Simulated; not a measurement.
# Relaxation around Sb on the Al site in AlN

Sb on the Al site in AlN, a crystal with space group P6₃mc: neutral, in a supercell of 72 atoms. The atoms were relaxed with r²SCAN.

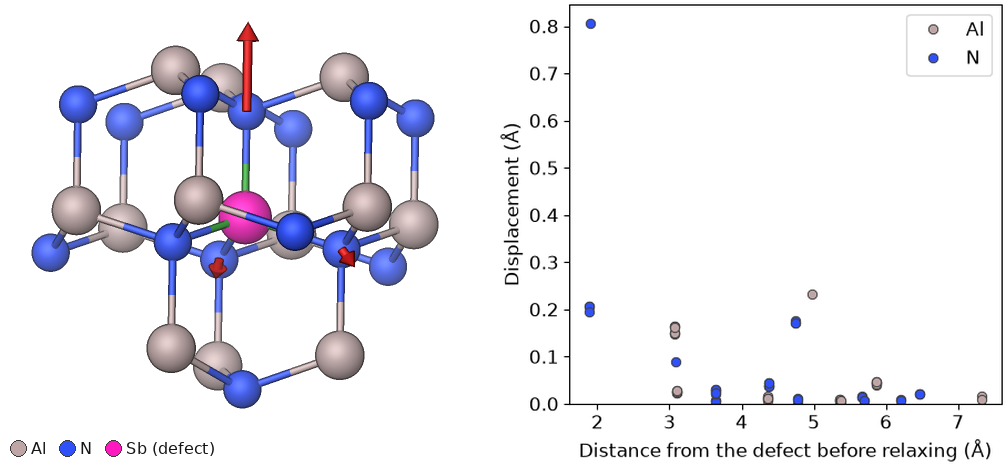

Left: the surroundings of the defect before relaxing, with arrows 2 times as long as the displacements. Right: how far each other atom moves.

The nearest neighbours of the Sb atom are four N. Their distance from it grows from 1.89 to 2.22 Å on average. They don't all do so alike: afterwards they lie between 2.07 and 2.65 Å away. The largest displacement of another atom is 0.81 Å; beyond 4.7 Å, half the shortest distance between a defect and its periodic image, no atom moves by more than 0.24 Å.

Measured cost: 91 s on 4 threads of Intel Xeon Platinum 8488C (Sapphire Rapids), shared host (relaxation of atoms, r2SCAN, Al35SbN36, 72 atoms, k-mesh 1×1×1, cutoff 500 eV).
